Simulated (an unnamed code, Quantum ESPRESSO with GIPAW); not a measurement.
## CCl3: from the crystal structure to its NMR spectrum

What would the 13C NMR spectrum of CCl3 look like, and which site gives which line?

Program: Quantum ESPRESSO with GIPAW 8.0dev (patched build). Level of theory: DFT, PBEsol, plane-wave PAW (pslibrary 1.0.0 recipes), scalar-relativistic, GIPAW; a patched development version of the program. Results are calculated unless marked as measured.

## Step 1: Starting point

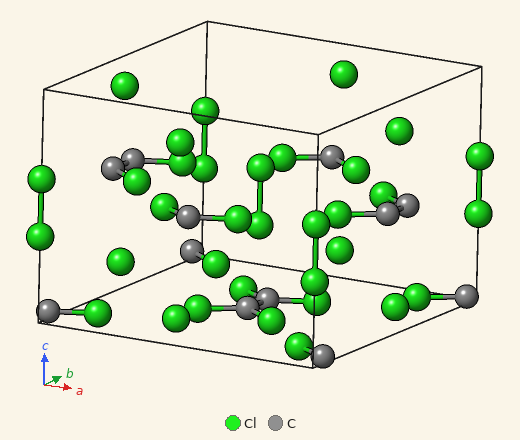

Start, viewed from a free direction; chlorine green, carbon grey. This picture shows the conventional cell, with its axes. Bonds to atoms that aren't drawn are left out. Some periodic images of atoms are drawn too.

The cell is a computed entry of the Materials Project; it need not be the form that is stable at ambient conditions.

This structure had its atoms relaxed beforehand (DFT, PBEsol, plane-wave PAW (pslibrary 1.0.0 recipes), Quantum ESPRESSO with GIPAW), starting from the database entry, since shieldings follow bond lengths closely.

## Step 2: Ground state

First the ground state. The response equations take the occupied wavefunctions as exact, so conv_thr is set much tighter than for an energy. No empty states are asked for: the response is solved without them. The mesh has a spacing of 0.23 Å⁻¹ at most, and the FFT grid is set by hand so that the symmetry maps it on itself, as gipaw.x requires. The PAW files were made with ld1.x from the pslibrary 1.0.0 recipes, with GIPAW reconstruction switched on.

Input file scf.in:

```
&control
  calculation = 'scf'
  prefix = 'x'
  outdir = './tmp/'
  pseudo_dir = './'
/
&system
  ibrav = 0
  nat = 8
  ntyp = 2
  ecutwfc = 55
  ecutrho = 330
  nbnd = 25
  nr1 = 90
  nr2 = 90
  nr3 = 90
/
&electrons
  conv_thr = 1.0d-10
  mixing_beta = 0.7
  electron_maxstep = 100
/
ATOMIC_SPECIES
  Cl 35.450 Cl.pbesol-n-kjpaw_psl.1.0.0-gipaw.UPF
  C 12.011 C.pbesol-n-kjpaw_psl.1.0.0-gipaw.UPF
CELL_PARAMETERS angstrom
  0.00000000 5.64963300 4.12162700
  5.40374700 0.00000000 4.12162700
  5.40374700 5.64963300 0.00000000
ATOMIC_POSITIONS crystal
  Cl 0.38405917 0.38405917 0.61594083
  Cl 0.96819763 0.97831888 0.75339857
  Cl 0.69991508 0.24660143 0.02168112
  Cl 0.63041742 0.63041742 0.36958258
  Cl 0.97831888 0.96819763 0.30008492
  Cl 0.24660143 0.69991508 0.03180237
  C 0.90679627 0.02769412 0.97230588
  C 0.02769412 0.90679627 0.09320373
K_POINTS automatic
  5 5 5 0 0 0
```

Command:

```
mpirun -np 4 pw.x -nk 4 -in scf.in > scf.out
```

The program printed:

```text
using ibrav=0 with symmetry is DISCOURAGED, use correct ibrav instead

     bravais-lattice index     =            0
     lattice parameter (alat)  =      13.2154  a.u.
     unit-cell volume          =    1698.2848 (a.u.)^3
     number of atoms/cell      =            8
     number of atomic types    =            2
     number of electrons       =        50.00
     number of Kohn-Sham states=           25
     kinetic-energy cutoff     =      55.0000  Ry
     charge density cutoff     =     330.0000  Ry
     scf convergence threshold =      1.0E-10
     mixing beta               =       0.7000
     number of iterations used =            8  plain     mixing
     Exchange-correlation= SLA-PW-PSX-PSC
                           (   1   4  10   8   0   0   0)
[...]
Cl                7.00    35.45000     Cl( 1.00)
     C                 4.00    12.01100     C ( 1.00)

      4 Sym. Ops. (no inversion) found
[...]
number of k points=    27
[...]
Dense  grid:   171855 G-vectors     FFT dimensions: (  90,  90,  90)

     Smooth grid:    93651 G-vectors     FFT dimensions: (  64,  64,  72)

     Check: negative core charge=   -0.000003

     Initial potential from superposition of free atoms

     starting charge      49.9999, renormalised to      50.0000
     Starting wfcs are   32 randomized atomic wfcs

     Self-consistent Calculation

     iteration #  1     ecut=    55.00 Ry     beta= 0.70
     Davidson diagonalization with overlap
     ethr =  1.00E-02,  avg # of iterations =  2.0

     Threshold (ethr) on eigenvalues was too large:
     Diagonalizing with lowered threshold

     Davidson diagonalization with overlap
     ethr =  4.84E-04,  avg # of iterations =  2.9

     total energy              =    -503.66985688 Ry
     estimated scf accuracy    <       0.28538374 Ry

     iteration #  2     ecut=    55.00 Ry     beta= 0.70
     Davidson diagonalization with overlap
     ethr =  5.71E-04,  avg # of iterations =  5.8

     total energy              =    -503.69074701 Ry
     estimated scf accuracy    <       0.18576038 Ry

     iteration #  3     ecut=    55.00 Ry     beta= 0.70
[...]
total energy              =    -503.74120785 Ry
     estimated scf accuracy    <       0.01827330 Ry

[...]
total energy              =    -503.74411464 Ry
[...]
iteration # 15     ecut=    55.00 Ry     beta= 0.70
     Davidson diagonalization with overlap
     ethr =  4.24E-13,  avg # of iterations =  6.1

     total energy              =    -503.74411464 Ry
     estimated scf accuracy    <          1.1E-10 Ry

     iteration # 16     ecut=    55.00 Ry     beta= 0.70
     Davidson diagonalization with overlap
     ethr =  2.19E-13,  avg # of iterations =  3.0

     End of self-consistent calculation
     [one-electron energies left out]

!    total energy              =    -503.74411464 Ry
     total all-electron energy =     -5681.540627 Ry
     estimated scf accuracy    <          2.9E-11 Ry

     The total energy is the sum of the following terms:
     one-electron contribution =    -112.71940722 Ry
     hartree contribution      =      73.61211188 Ry
     xc contribution           =     -73.00058350 Ry
     ewald contribution        =    -115.02078961 Ry
     one-center paw contrib.   =    -276.61544619 Ry

     convergence has been achieved in  16 iterations
[...]
JOB DONE.
```

Run time: 1.9 min. Hardware: 4 MPI ranks of Arm Neoverse V1, shared host; peak memory 1.4 GiB.

It converged in 16 cycles to an estimated accuracy of 3e-11 Ry, on 27 irreducible k-points.

## Step 3: Shieldings

The job finds the current that a weak uniform field induces (applied as a long wave, q_gipaw) and the field that this current makes at each nucleus. On atoms with p or d valence electrons much of the paramagnetic part arises close to the nucleus, where the PAW partial waves rebuild the true states. pawproj makes the reconstruction use the PAW data sets' own projectors.

Input file nmr.in:

```
&inputgipaw
  job = 'nmr'
  prefix = 'x'
  tmp_dir = './tmp/'
  restart_mode = 'from_scratch'
  verbosity = 'low'
  q_gipaw = 0.01
  spline_ps = .true.
  conv_threshold = 1.0d-11
  use_nmr_macroscopic_shape = .false.
  pawproj(1) = .true.
  pawproj(2) = .true.
/
```

Command:

```
mpirun -np 4 gipaw.x -in nmr.in > nmr.out
```

The program printed:

```text
[banner, memory and clock lines left out]
[a note of our patched build left out]

     Parallelizing q-star over 1 images

     IMPORTANT: XC functional enforced from input :
     Exchange-correlation= PBESOL
                           (   1   4  10   8   0   0   0)
     Any further DFT definition will be discarded
     Please, verify this is what you really want

     Check: negative core charge=   -0.000003
[...]
alpha_pv=     36.4623 eV

     spline_ps is .false., expect some extrapolation errors

     q-space interpolation up to    66.00 Rydberg

     GIPAW job: nmr
     NMR macroscopic correction: no
[...]
Computing the magnetic susceptibility     isolve=0    ethr=  0.1000E-10
     Starting from scratch
     k-point #    1 of    27      pool #  1    cpu time:       1.4
[...]
End of magnetic susceptibility calculation

     f-sum rule (1st term):
           -53.6915         -0.0000          0.0000
             0.0000        -53.6136         -0.0000
            -0.0000          0.0000        -53.6805

     f-sum rule (2nd term):
            -0.8915         -0.0000         -0.0000
             0.0000         -0.9695          0.0000
            -0.0000          0.0000         -0.9021

     f-sum rule (should be   -54.5829):
           -54.5830         -0.0000          0.0000
             0.0000        -54.5832         -0.0000
            -0.0000          0.0000        -54.5826

[... susceptibilities left out ...]
     Contributions to the NMR chemical shifts: -------------------------------

     Macroscopic shape contribution in ppm:                    0.00
             0.0000          0.0000          0.0000
             0.0000          0.0000          0.0000
             0.0000          0.0000          0.0000

     Core contribution in ppm:

     Atom  1  Cl  pos: (  0.772704  0.807864  0.452705)  core sigma:        1049.87
     Atom  2  Cl  pos: (  1.338105  1.390816  1.147215)  core sigma:        1049.87
     Atom  3  Cl  pos: (  0.207303  0.582952  0.557847)  core sigma:        1049.87
     Atom  4  Cl  pos: (  0.772704  0.807864  0.743096)  core sigma:        1049.87
     Atom  5  Cl  pos: (  0.980007  1.032777  1.147215)  core sigma:        1049.87
     Atom  6  Cl  pos: (  0.565401  0.224913  0.557847)  core sigma:        1049.87
     Atom  7  C   pos: (  0.772704  1.518060  0.550759)  core sigma:         199.99
     Atom  8  C   pos: (  0.772704  0.097669  0.550759)  core sigma:         199.99

     Bare contribution in ppm:

     Atom  1  Cl  pos: (  0.772704  0.807864  0.452705)  bare sigma:          39.35
[...]
Atom  2  Cl  pos: (  1.338105  1.390816  1.147215)  bare sigma:          39.28
[...]
Atom  3  Cl  pos: (  0.207303  0.582952  0.557847)  bare sigma:          39.28
[...]
Atom  4  Cl  pos: (  0.772704  0.807864  0.743096)  bare sigma:          31.48
[...]
Atom  5  Cl  pos: (  0.980007  1.032777  1.147215)  bare sigma:          39.28
[...]
Atom  6  Cl  pos: (  0.565401  0.224913  0.557847)  bare sigma:          39.28
[...]
Atom  7  C   pos: (  0.772704  1.518060  0.550759)  bare sigma:         -62.10
[...]
Atom  8  C   pos: (  0.772704  0.097669  0.550759)  bare sigma:         -62.10
[...]
Diamagnetic contribution in ppm:

     Atom  1  Cl  pos: (  0.772704  0.807864  0.452705)  dia sigma:          -8.33
[...]
Atom  2  Cl  pos: (  1.338105  1.390816  1.147215)  dia sigma:          -8.13
[...]
Atom  3  Cl  pos: (  0.207303  0.582952  0.557847)  dia sigma:          -8.13
[...]
Atom  4  Cl  pos: (  0.772704  0.807864  0.743096)  dia sigma:          -8.43
[...]
Atom  5  Cl  pos: (  0.980007  1.032777  1.147215)  dia sigma:          -8.13
[...]
Atom  6  Cl  pos: (  0.565401  0.224913  0.557847)  dia sigma:          -8.13
[...]
Atom  7  C   pos: (  0.772704  1.518060  0.550759)  dia sigma:           4.47
[...]
Atom  8  C   pos: (  0.772704  0.097669  0.550759)  dia sigma:           4.47
[...]
Paramagnetic contribution in ppm:

     Atom  1  Cl  pos: (  0.772704  0.807864  0.452705)  para sigma:        -762.33
[...]
Atom  2  Cl  pos: (  1.338105  1.390816  1.147215)  para sigma:        -734.94
[...]
Atom  3  Cl  pos: (  0.207303  0.582952  0.557847)  para sigma:        -734.94
[...]
Atom  4  Cl  pos: (  0.772704  0.807864  0.743096)  para sigma:        -822.49
[...]
Atom  5  Cl  pos: (  0.980007  1.032777  1.147215)  para sigma:        -734.94
[...]
Atom  6  Cl  pos: (  0.565401  0.224913  0.557847)  para sigma:        -734.94
[...]
Atom  7  C   pos: (  0.772704  1.518060  0.550759)  para sigma:         -88.86
[...]
Atom  8  C   pos: (  0.772704  0.097669  0.550759)  para sigma:         -88.86
[...]
Paramagnetic US occ-occ contribution in ppm:

     Atom  1  Cl  pos: (  0.772704  0.807864  0.452705)  para_oo sigma:          -1.16
[...]
Atom  2  Cl  pos: (  1.338105  1.390816  1.147215)  para_oo sigma:          -2.20
[...]
Atom  3  Cl  pos: (  0.207303  0.582952  0.557847)  para_oo sigma:          -2.20
[...]
Atom  4  Cl  pos: (  0.772704  0.807864  0.743096)  para_oo sigma:          -0.91
[...]
Atom  5  Cl  pos: (  0.980007  1.032777  1.147215)  para_oo sigma:          -2.20
[...]
Atom  6  Cl  pos: (  0.565401  0.224913  0.557847)  para_oo sigma:          -2.20
[...]
Atom  7  C   pos: (  0.772704  1.518060  0.550759)  para_oo sigma:          -0.74
[...]
Atom  8  C   pos: (  0.772704  0.097669  0.550759)  para_oo sigma:          -0.74
[...]
Paramagnetic US L_R Q_R contribution in ppm:

     Atom  1  Cl  pos: (  0.772704  0.807864  0.452705)  para_lq sigma:         182.09
[...]
Atom  2  Cl  pos: (  1.338105  1.390816  1.147215)  para_lq sigma:         168.20
[...]
Atom  3  Cl  pos: (  0.207303  0.582952  0.557847)  para_lq sigma:         168.20
[...]
Atom  4  Cl  pos: (  0.772704  0.807864  0.743096)  para_lq sigma:         186.54
[...]
Atom  5  Cl  pos: (  0.980007  1.032777  1.147215)  para_lq sigma:         168.20
[...]
Atom  6  Cl  pos: (  0.565401  0.224913  0.557847)  para_lq sigma:         168.20
[...]
Atom  7  C   pos: (  0.772704  1.518060  0.550759)  para_lq sigma:         -24.56
[...]
Atom  8  C   pos: (  0.772704  0.097669  0.550759)  para_lq sigma:         -24.56
[...]
Total NMR chemical shifts in ppm: ---------------------------------------
     (adopting the Simpson convention for anisotropy and asymmetry)-----------

     Atom  1  Cl  pos: (  0.772704  0.807864  0.452705)  Total sigma:         499.49
           165.8604          0.0000          0.0000
             0.0000        219.7349          0.0000
            -0.0000         -0.0000       1112.8799

     Cl      1    anisotropy:    920.08    eta:    0.0878
[...]
Atom  2  Cl  pos: (  1.338105  1.390816  1.147215)  Total sigma:         512.09
           684.1288        225.4033        -18.8014
           160.4327        412.2330        -15.5920
           -18.6288        -25.1556        439.9047

     Cl      2    anisotropy:    411.08    eta:    0.4641
[...]
Atom  3  Cl  pos: (  0.207303  0.582952  0.557847)  Total sigma:         512.09
[... its tensor is left out ...]
     Atom  4  Cl  pos: (  0.772704  0.807864  0.743096)  Total sigma:         436.07
           141.7021         -0.0000          0.0000
             0.0000         83.7697          0.0000
             0.0000         -0.0000       1082.7286

     Cl      4    anisotropy:    969.99    eta:    0.0896
[...]
Atom  5  Cl  pos: (  0.980007  1.032777  1.147215)  Total sigma:         512.09
[... its tensor is left out ...]
     Atom  6  Cl  pos: (  0.565401  0.224913  0.557847)  Total sigma:         512.09
[... its tensor is left out ...]
     Atom  7  C   pos: (  0.772704  1.518060  0.550759)  Total sigma:          28.20
           -39.3678          0.0000         -0.0000
             0.0000         66.9030         -4.9622
            -0.0000         -0.4474         57.0578

     C       7    anisotropy:   -101.35    eta:    0.1663
[...]
Atom  8  C   pos: (  0.772704  0.097669  0.550759)  Total sigma:          28.20
[... its tensor is left out ...]
```

It took 20 min on 4 MPI ranks; peak memory 0.79 GiB; 81 min of CPU time.

The f-sum rule is met to 3.0e-4 of 54.6 (5.5e-4 %). Converged shieldings require that this miss be small, but a small miss does not prove them.

From the symmetric part of each tensor, with principal values σ11 ≤ σ22 ≤ σ33: σ_iso is their mean, the span is σ33 − σ11 and the skew 3(σ_iso − σ22)/span. (gipaw.x prints an anisotropy in another convention.)

| site | atom no. | atoms in cell | σ_iso (ppm) | span (ppm) | skew |
| --- | --- | --- | --- | --- | --- |
| Cl(1) | 1 | 1 | 499.5 | 947.0 | 0.89 |
| Cl(2) | 2 | 4 | 512.1 | 474.7 | 0.46 |
| Cl(3) | 4 | 1 | 436.1 | 999.0 | 0.88 |
| C | 7 | 2 | 28.2 | 107.0 | -0.79 |

The macroscopic shape term is switched off. For a spherical sample the valence susceptibility of this run would add about 6 ppm to every site, a rough estimate, since the susceptibility converges slowly and lacks part of the PAW terms. Differences within the crystal don't depend on it, but shieldings of different compounds can't be compared to better than a few ppm without it.

In this run the largest span is that of Cl(3) (site symmetry mm2), with principal values 83.8, 141.7 and 1082.7 ppm. On Cl(1) the most shielded direction lies along its short bond to Cl: a field along the bond can't mix the bonding orbital with those across it, so the paramagnetic term is smallest there. On Cl(2) the most shielded direction lies 5° off its short bond to C.

How the isotropic values are made up (ppm). The core part is that of the free atom's core; bare is the current of the smooth valence states; the last two are what the PAW spheres add to the diamagnetic and the paramagnetic current:

| site | core | bare | reconstruction, dia | reconstruction, para |
| --- | --- | --- | --- | --- |
| Cl(1) | 1049.9 | 39.4 | -8.3 | -581.4 |
| Cl(2) | 1049.9 | 39.3 | -8.1 | -568.9 |
| Cl(3) | 1049.9 | 31.5 | -8.4 | -636.9 |
| C | 200.0 | -62.1 | 4.5 | -114.2 |

(Continued in part 2 of 2.)

[Banner, clock, file and message-heading lines were taken out of the pw.x and gipaw.x logs.]

[Logs are printed without paths, hosts, clocks, repeated set-up lines and the standing remarks that a program may print on its own settings, such as how far it seeks lower states.]

[Hosts, paths, dates, database ids (printed as entryN), source tags and the programs' standing remarks are cut or masked in the printed files.]

[Where no reference line passes its bar on scatter, no shift is given, so a measured shift of this compound may stand uncompared.]
